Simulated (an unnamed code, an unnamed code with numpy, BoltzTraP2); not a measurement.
# Band extrema and thermoelectric coefficients of BAs, part 2 of 2

How do electrons and holes move in BAs? Find the band edges, their curvature and the transport coefficients against doping.

unnamed code; DFT LDA, scalar-relativistic, plane waves, PAW.

So far, gap on the ground-state mesh (eV): step 2 (a first look on a coarse mesh) 1.23; step 3 (k-mesh 10×10×10, smearing width 0.02 eV) 1.13; step 7 (k-mesh 10×10×10, smearing width 0.01 eV, other band count) 1.13.

**9. BoltzTraP2 (continued)**

Resolved: 1.6 or more steps of the interpolation mesh to the thermal or Fermi wavevector, and some 400 points in the thermal shell; interpolated between the rows of .condtens and .halltens to the stated doping; x, y and z agree. Transport, by row:

```tsv
T (K)	doping (cm^-3, + holes)	mu - E_VBM (eV)	S x (uV/K)	sigma/tau x (1/(Ω m s))	kappa_e/tau x (W/(m K s))	R_H xyz, B along z (cm³/C)	resolved by the mesh
250	-1.00e21	1.394	-37.3	7.49e19	4.48e14	-0.00455	no
250	-3.00e20	1.254	-68.9	2.58e19	1.41e14	-0.0175	no
250	-1.00e20	1.185	-124.9	8.90e18	4.54e13	-0.0538	no
250	-3.00e19	1.142	-213.8	2.74e18	1.27e13	-0.178	no
250	-1.00e19	1.113	-304.8	9.22e17	4.06e12	-0.53	no
250	-1.00e18	1.061	-502.4	9.22e16	3.94e11	-5.31	no
250	1.00e18	0.0557	478.1	9.63e16	5.37e11	5.71	no
250	1.00e19	0.0012	284.4	1.01e18	5.55e12	0.545	no
250	3.00e19	-0.0307	203.7	3.09e18	1.62e13	0.173	no
250	1.00e20	-0.0765	119.6	1.05e19	4.83e13	0.0492	no
250	3.00e20	-0.1522	62.6	2.93e19	1.57e14	0.0134	no
250	1.00e21	-0.3327	23.1	8.51e19	4.88e14	0.00389	no
500	-1.00e21	1.386	-68.5	7.42e19	8.67e14	-0.0045	yes
500	-3.00e20	1.241	-125.8	2.48e19	2.58e14	-0.0172	no
500	-1.00e20	1.16	-202.3	8.56e18	8.28e13	-0.0529	yes
500	-3.00e19	1.095	-299.1	2.61e18	2.42e13	-0.177	yes
500	-1.00e19	1.044	-391.7	8.73e17	7.98e12	-0.531	yes
500	-1.00e18	0.9433	-589.3	8.75e16	7.93e11	-5.31	yes
500	1.00e18	0.1666	571.2	9.96e16	8.61e11	5.03	no
500	1.00e19	0.0651	373.8	9.97e17	8.62e12	0.5	no
500	3.00e19	0.013	281.4	2.99e18	2.59e13	0.165	no
500	1.00e20	-0.0541	183.9	9.86e18	8.75e13	0.0482	no
500	3.00e20	-0.1435	103.8	2.82e19	2.79e14	0.0155	no
500	1.00e21	-0.328	51.4	8.26e19	9.51e14	0.00455	no
750	-1.00e21	1.373	-101.3	7.33e19	1.24e15	-0.00438	yes
750	-3.00e20	1.217	-171.4	2.39e19	3.67e14	-0.0165	no
750	-1.00e20	1.119	-254.4	8.20e18	1.19e14	-0.0511	yes
750	-3.00e19	1.032	-353.9	2.49e18	3.54e13	-0.172	yes
750	-1.00e19	0.9577	-447.3	8.33e17	1.18e13	-0.516	yes
750	-1.00e18	0.8076	-644.3	8.35e16	1.26e12	-5.16	yes
750	1.00e18	0.2962	618.3	9.60e16	1.29e12	4.87	yes
750	1.00e19	0.1457	421	9.58e17	1.21e13	0.486	yes
750	3.00e19	0.071	327.4	2.87e18	3.65e13	0.161	yes
750	1.00e20	-0.0197	227.2	9.44e18	1.24e14	0.0479	yes
750	3.00e20	-0.1265	142.5	2.72e19	3.92e14	0.0158	no
750	1.00e21	-0.3198	75.1	8.15e19	1.35e15	0.00465	yes
```

**10. Transport again, with the gap or the interpolation changed**

A gap that is too small overstates the minority carriers when hot, so the conduction bands are shifted up rigidly.

This step: DFT LDA, scalar-relativistic, plane waves, PAW (unnamed code with numpy post-processing).

This step gave:

```yaml
gap_used: 1.72 eV
```

Mean of the diagonal. The Seebeck coefficient by n-type doping:

```tsv
n-type doping (cm^-3)	300 K (μV/K)	600 K (μV/K)	900 K (μV/K)
1.0e17	-724	-813	-869
1.0e18	-525	-615	-672
3.0e18	-431	-520	-578
1.0e19	-328	-417	-474
3.0e19	-237	-324	-380
1.0e20	-146	-225	-280
3.0e20	-81	-145	-195
1.0e21	-40.6	-82.3	-120
```

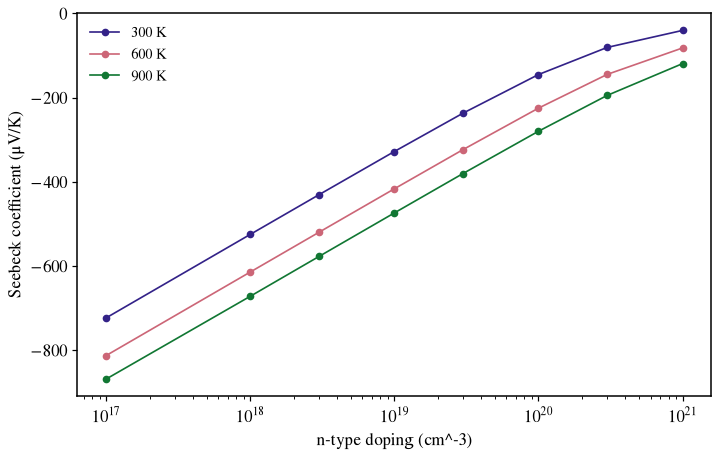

Seebeck coefficient against n-type doping.

Mean of the diagonal. The Seebeck coefficient by p-type doping:

```tsv
p-type doping (cm^-3)	300 K (μV/K)	600 K (μV/K)	900 K (μV/K)
1.0e17	700	790	838
1.0e18	502	592	641
3.0e18	409	497	546
1.0e19	309	394	443
3.0e19	223	301	349
1.0e20	135	202	248
3.0e20	65.7	121	162
1.0e21	30.9	60.6	88.4
```

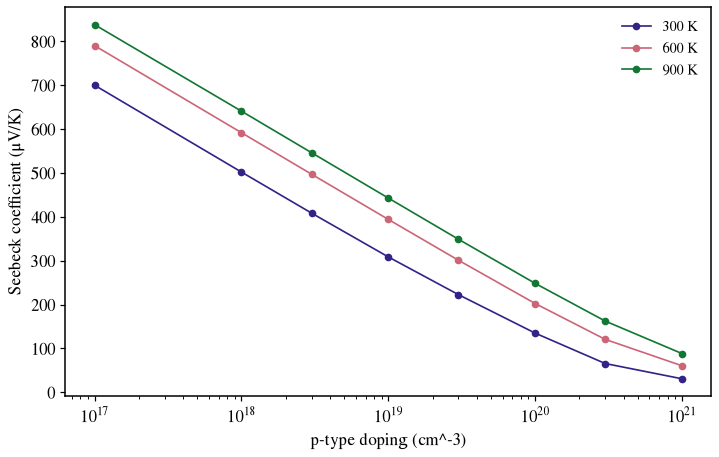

Seebeck coefficient, plotted against p-type doping.

Settings: bands on 24×24×24 points, 2526 star functions (5 a point), sums on 120×120×120; conduction bands shifted by 0.59 eV, to a gap of 1.72 eV (a typed value near the measured gaps).

For p-type 1e18 cm⁻³ at 900 K the Seebeck coefficient goes from 622 to 641 µV/K.

**11. Summary of results**

| Property | Result |
| --- | --- |
| gap | 1.129 eV, indirect |
| valence-band maximum | Γ |
| conduction-band minimum | Γ–X at 0.80 |
| electron masses (mₑ) | 0.214, 0.214, 1.11 |
| electron valleys | 6 |
| hole masses along [100], from the top branch down (mₑ) | 0.233, 0.233, 0.225 |
| hole masses along [111], from the top branch down (mₑ) | 0.562, 0.562, 0.106 |
| Seebeck coefficient at 300 K, n-type 1e19 cm⁻³ (x, y, z) | -328, -328, -328 µV/K |
| Seebeck coefficient at 300 K, p-type 1e19 cm⁻³ (x, y, z) | 309, 309, 309 µV/K |

In words: BAs has an indirect gap of 1.13 eV at this level, from Γ to Γ–X at 0.80, with conductivity masses of 0.29 mₑ (from the curvature) for electrons and 0.28 mₑ (thermal average) for holes. The conduction valley is strongly anisotropic: its heaviest mass is 5.2 times its lightest. The valence top is 3-fold degenerate, so holes have several branches whose masses depend on direction. Spin–orbit coupling, left out here, would split a branch off, which lowers the hole density of states and the p-type Seebeck coefficient. At 1e20 cm⁻³ and 300 K the power factor over τ is about equal for electrons and holes. At low doping and high temperature, carriers excited across this gap cut the Seebeck coefficient and raise the Lorenz number. Between 1e17 and 1e18 cm⁻³ the Seebeck coefficient of holes falls by 198 µV/K, the (k/e) ln 10 = 198 µV/K a decade of a non-degenerate gas. Semilocal functionals usually give gaps that are too small, and light masses that are too light along with them. Spin–orbit coupling is left out, which can shift and split bands of the heavier elements. The cell is held at the given size, where this functional leaves a pressure of -3.9 GPa; gaps, masses and elastic constants belong to that cell.

Calculation against experiment:

| quantity | measured | LDA |
| --- | --- | --- |
| band gap (direct gap) (eV) | 4.12 | 3.25 (-0.87 eV) |

Measured values from arxiv:1911.04914 (2019).

**Verdict.** The band gap is off by -0.87 eV: a clear miss. Local and semilocal functionals usually give gaps below the measured ones. An optical gap can lie under the band gap by the exciton's binding. Zero-point and thermal motion shift the measured gap.

Measured cost of this study's runs, whether or not they are used above (LDA, BAs, 2 atoms), all on 4 threads of Intel Xeon Platinum 8488C (Sapphire Rapids), shared host:

| program | run | k-mesh | cutoff | dense mesh | wall time |
| --- | --- | --- | --- | --- | --- |
| unnamed code | SCF | 10×10×10 | 420 eV | – | 0.55 s |
| unnamed code | SCF, dense-mesh levels and bands, from a saved state | 10×10×10 | 420 eV | 24×24×24 | 2.2 s |
| BoltzTraP2 | BoltzTraP2 interpolation and integration | – | – | 24×24×24 | 8.7 s |

[Launcher and loader lines and one remark on files are left out of these logs.]

[Logs are printed without paths, hosts, clocks, repeated set-up lines and the standing remarks that a program may print on its own settings, such as how far it seeks lower states.]

[Hosts, paths, dates, database ids (printed as entryN), source tags and the programs' standing remarks are cut or masked in the printed files.]
